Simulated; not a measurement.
# The substitutional impurity Zn_Li in LiF (Fm-3m) at charge −1, part 2 of 2

Aim: the structure, spin and electronic states of Zn_Li in LiF (Fm-3m) with charge −1. The model is a cell of 54 host atoms with 1 Li taken out and 1 Zn put in.

Plane-wave PAW DFT, PBEsol; relaxation and single points of a defect supercell at fixed charge in a uniform background.

So far: The structure; Geometry, PBEsol.

### Step 3. Single point on the relaxed structure

Level of this step: plane-wave PAW DFT, PBEsol; single point of a charged defect supercell on the structure relaxed with PBEsol; PAW set soft_1.

The relaxed structure is kept and the sampling changed to a 2×2×2 shifted mesh. This run also reports how far each state near the gap is spread.

The sampling is now a 2×2×2 shifted mesh.

Input file qm1.point/input.yaml:

```yaml
crystal:
  checkpoint: "../qm1.relax.run"
  host: checkpoint
total_charge: -1
basis:
  ecutwfc: 420
  xc_grid: 2
hamiltonian:
  xc: pbesol
  pseudopotentials: { kind: paw, paw: { folder: soft_1 }, xc_functional: pbe }
kpoints:
  mp_grid: { grid: [2, 2, 2], shift: [0.5, 0.5, 0.5] }
scf:
  occupations: { method: fermi_dirac, width: 0.01 }
  max_iter: 60
output:
  forces: true
  eigenvalues: true
  charged_corrections:
    epsilon: 2.09
    static_epsilon: 9.46
    defect_position: [0.666667, 0.666667, 0.333333]
  eigenstates: { localisation: true }
  populations: true
  band_densities: [{ bands: [v1, v1] }, { bands: [c1, c1] }]
  write_density: true
  write_potential: true
  volumetric_format: npy
  elf: true
checkpoint:
  read: "../qm1.relax.run"
  write: "../qm1.point.run"
  compress: false
  write_wavefunctions: false
  write_every: 100000
```

Launch:

```sh
dft run input.yaml --threads 4 --pin off --max-ram 7536MiB --backend cpu --events-out ev --progress --plain --runs-dir out
```

Numbers of over 12 decimals in the logs are rounded to 6 here.

The log of the run:

```text
[...]
crystal.checkpoint: the structure is that of <dir>, a `relax` run, at its step 6: its result, under pbesol at a charge of -1 e; 54 atoms read, 0 with a starting moment; crystal.structure_sha256 for this input is
[...]
Crystal: 54 atoms, lattice volume = 434.138 Å³
Basis set: ecut = 420 eV, 8441 PW (Γ), exchange–correlation on 120×120×120 points (8 copies of the dense FFT grid, shifted against one another)
Bands: 194, of which v1, the nominal top of the filled ones, is band 140 counted from 1 (139 counted from 0)
Symmetry: 1 space group operations
[...]
k-points: 4 of 8 (time reversal used)
[...]
SCF iter   6: F=-30241.956157 eV  HF=-30241.956157 eV  |F-HF|=3.97e-9  |Δ(HF+E_count)|=   2.24e-7  Δρ=3.64e-6  dr2=2.86e-8  ethr=3.57e-11  ⟨swp⟩=18.2  Hψ=6167  notcnv=0
SCF 1 converged in 6 iterations: F = -30241.956157 eV  dr2 = 2.86e-8
[...]
SCF converged after 6 iterations
Free energy (F): -30241.956157 eV
[...]
Internal energy: -30241.956157 eV  (E = F + TS)
E sigma→0 (E₀):  -30241.956157 eV
Fermi energy:    8.883340 eV
[...]
--- Forces (eV/Å), atoms counted from 1 ---
  atom   1  Li     0.00426077     0.00313941    -0.00802770
  atom   2  F     -0.00259194     0.00387812     0.00691360
  [... 18 atoms left out ...]
  atom  21  Li    -0.00924474     0.01066854     0.00046530
  [... 6 atoms left out ...]
  atom  28  F     -0.00415447     0.00448378    -0.01924147
  [... 3 atoms left out ...]
  atom  32  F     -0.00705294    -0.02337531    -0.01062573
  [... 1 atom left out ...]
  atom  34  F      0.02025823    -0.00247186    -0.01832355
  [... 2 atoms left out ...]
  atom  37  Li     0.00123503     0.01036106    -0.00991068
  [... 6 atoms left out ...]
  atom  44  F     -0.01604788     0.00841331    -0.01067957
  [... 1 atom left out ...]
  atom  46  F     -0.00906149     0.01938197    -0.00678438
  [... 2 atoms left out ...]
  atom  49  Li     0.01087325     0.00517616    -0.00307889
  atom  50  F     -0.00823802    -0.00089657     0.02977248
  atom  51  Zn     0.00757350    -0.00208394     0.01607367
  [... 3 atoms left out ...]
  max |Σ_I F_I| component: 1.87e-6 eV/Å
--- Charged-cell corrections in eV (Makov–Payne, q = -1.000 e, ε = 2.090 of the electrons, 9.460 with the ions) ---
[...]
E_corr1          = +1.314032  (monopole, q²α_M/2εL)
  F Makov-Payne    = n/a  (the rows are of the electrons' constant alone; dft place-levels tells what screens the charge)
[...]
--- Band table (eV) ---
[...]
[... further k-points left out ...]
--- Löwdin populations: 54 sites ---
  site symbol       q [e]
     0     Li      2.2248
     1      F      7.7243
  [... 18 atoms left out ...]
    20     Li      2.2524
  [... 6 atoms left out ...]
    27      F      7.7386
  [... 3 atoms left out ...]
    31      F      7.7384
  [... 1 atom left out ...]
    33      F      7.7383
  [... 2 atoms left out ...]
    36     Li      2.2519
  [... 6 atoms left out ...]
    43      F      7.7385
  [... 1 atom left out ...]
    45      F      7.7385
  [... 2 atoms left out ...]
    48     Li      2.2531
    49      F      7.7382
    50     Zn     11.4825
  [... 3 atoms left out ...]
  spilling = 0.006064 (of n_electrons = 280.000000)
--- Band densities, each state counted as filled ---
  window                                       electrons  max residual (eV)  cut levels
  bands: [v1, v1]                               2.000000             3.2e-9           0
  bands: [c1, c1]                               2.000000             3.4e-4           0
```

Wall time 29 s (4 threads of Arm Neoverse V1, shared host); peak memory 1.8 GiB.

In the SCF lines HF is the Harris–Foulkes energy and dr2 the Hartree energy of the density residual, in eV; the loop may stop once dr2 is under the threshold and the program's other checks hold. Hψ counts applications of the Hamiltonian.

Under PBEsol at a 2×2×2 shifted mesh the largest force component on this structure is 0.03 eV/Å.

States next to the filling edge at the first k-point, on the run's own zero (eigenstates.tsv). The participation number counts the atoms that a state is spread over, of 54; bands count from 0.

| spin | band | energy (eV) | occupation | participation | largest share on | share |
| --- | --- | --- | --- | --- | --- | --- |
| both | 134 | 1.383 | 2.00 | 17.4 | F44 | 0.09 |
| both | 135 | 1.429 | 2.00 | 19.2 | F28 | 0.09 |
| both | 136 | 1.429 | 2.00 | 19.5 | F28 | 0.09 |
| both | 137 | 1.966 | 2.00 | 4.3 | Zn51 | 0.44 |
| both | 138 | 1.967 | 2.00 | 4.3 | Zn51 | 0.44 |
| both | 139 | 7.014 | 2.00 | 4.8 | Zn51 | 0.43 |
| both | 140 | 10.676 | 0.00 | 24.5 | Zn51 | 0.15 |
| both | 141 | 10.927 | 0.00 | 11.9 | Zn51 | 0.23 |
| both | 142 | 10.931 | 0.00 | 11.9 | Zn51 | 0.23 |
| both | 143 | 11.010 | 0.00 | 41.2 | Zn51 | 0.08 |
| both | 144 | 11.857 | 0.00 | 47.5 | F26 | 0.03 |

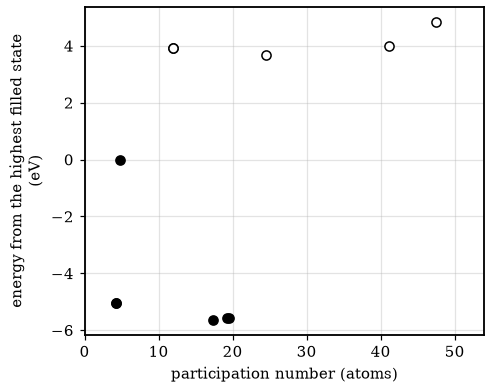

States next to the filling edge at the first k-point: energy against spread. Filled marks are occupied, open marks empty.

Under PBEsol at the first k-point of a 2×2×2 shifted mesh, the highest filled state is spread over 5 of 54 atoms, and the lowest empty one, 3.66 eV above it, is spread over 24 of 54 atoms.

Valence electrons by atom (Löwdin), nearest atoms first, with the excess over far atoms of the same element, which can also hold differences between inequivalent host sites (the log counts sites from 0):

| atom | distance from the centre (Å) | electrons | excess |
| --- | --- | --- | --- |
| Zn51 | 0.02 | 11.483 | - |
| F50 | 2.32 | 7.738 | 0.014 |
| F32 | 2.33 | 7.738 | 0.014 |
| F34 | 2.33 | 7.738 | 0.014 |
| F44 | 2.33 | 7.739 | 0.014 |
| F46 | 2.34 | 7.738 | 0.014 |
| F28 | 2.34 | 7.739 | 0.015 |
| Li37 | 2.82 | 2.252 | 0.028 |

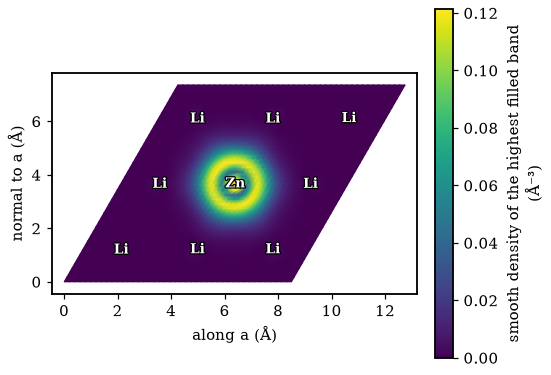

Smooth density of the highest filled band in the ac plane at fractional y = 0.667, through the centre, with atoms of Li and Zn within 0.45 Å of it.

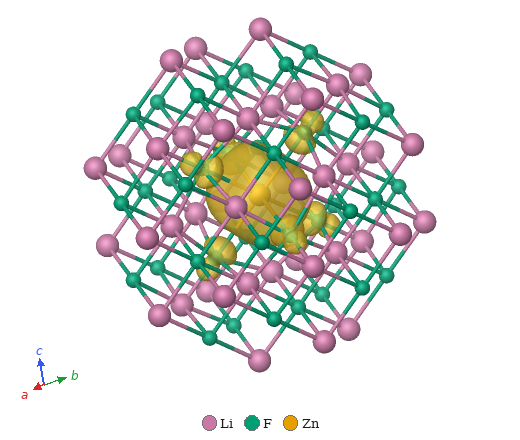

Surface of smooth density of the highest filled band = 0.032 Å⁻³, which holds about 70 % of the integral of its size. Atoms within 5.5 Å of the centre are drawn.

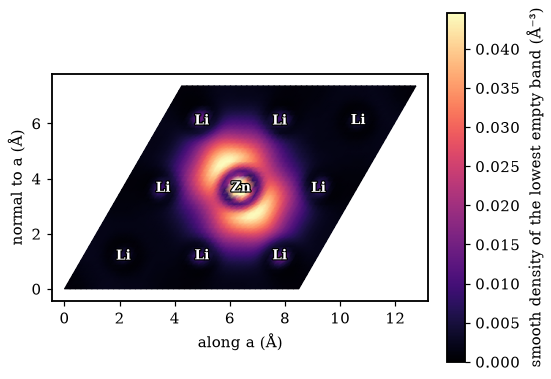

Smooth density of the lowest empty band in the ac plane at fractional y = 0.667, through the centre, with atoms of Li and Zn within 0.45 Å of it.

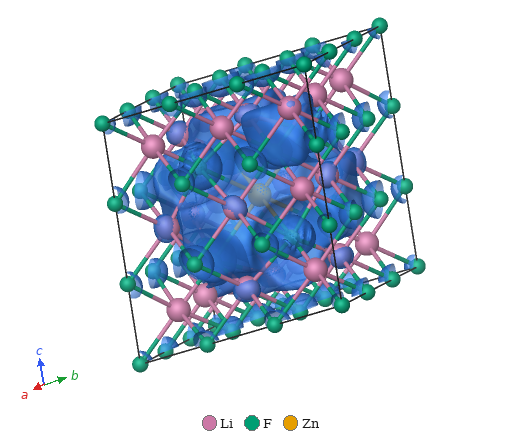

Surface of smooth density of the lowest empty band = 0.0043 Å⁻³, which holds about 70 % of the integral of its size. Bonds to atoms that aren't drawn are left out.

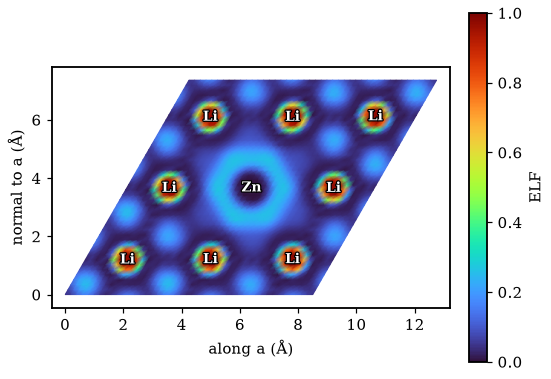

ELF in the ac plane at fractional y = 0.667, through the centre, with atoms of Li and Zn within 0.45 Å of it. It is the smooth field of the valence electrons, not physical close to the nuclei.

From the caveats of place-levels on the PBEsol run of this state at a 2×2×2 shifted mesh, each cut to its opening words:

- charge −1: its alignment with the host at atomic sites is doubtful: the cell is too small to show whether the defect's potential has decayed: take a larger one

### Step 4. Results

```json
{
 "charge": "−1",
 "total moment": "none, the run has no spin polarisation",
 "energy gained in the first finished relaxation of this state as set up": "3.57 eV, from the randomly displaced start",
 "largest displacement from the ideal sites": "0.34 Å",
 "neighbours of Zn51": "F 2.33, F 2.33, F 2.33, F 2.33, F 2.33, F 2.34 Å",
 "correction by place-levels, image charge and alignment (PBEsol)": "-0.02 eV",
 "move of Zn51 off its site": "0.02 Å",
 "highest filled state at the first k-point": "spread over 5 of 54 atoms",
 "lowest empty state at the first k-point": "3.66 eV above it, spread over 24 of 54 atoms"
}
```

**Reading.** At charge −1 the cell relaxes by 3.57 eV from its start (a figure that depends in part on that start) in its first finished relaxation; after the last one (PBEsol) atoms stand up to 0.34 Å from the ideal sites; at the first k-point the highest filled state is spread over 5 of 54 atoms and the lowest empty one lies 3.66 eV above it. place-levels (PBEsol) holds charge −1 at 0 μB, and puts (0/−1) at 6.43 eV (no change of the lowest state) above the valence top, with a gap of 9.06 eV. The energy fell by 3.566 eV from the randomly displaced start; against the sites as typed, F28 ends farthest off, by 0.34 Å, once the mean shift is taken out. Against a neutral run at the same places, place-levels reads the difference in charge as narrow (1.04 Å where it is widest against the cell, wide from 1.20 Å); the carrier so read can be that of either run. Keep in mind: the images are only 8.5 Å apart; PBEsol makes the gap too small and tends to spread out bound carriers.

[Logs are printed without paths, hosts, clocks, repeated set-up lines and the standing remarks that a program may print on its own settings, such as how far it seeks lower states.]

[Hosts, paths, dates, database ids (printed as entryN), source tags and the programs' standing remarks are cut or masked in the printed files.]

[A defect's name tells the site on which it was built; relaxed atoms can leave that site.]

[For some hosts the program warned that the k-mesh of the response run may be too coarse for force constants and the static dielectric constant; such warnings are not shown here.]
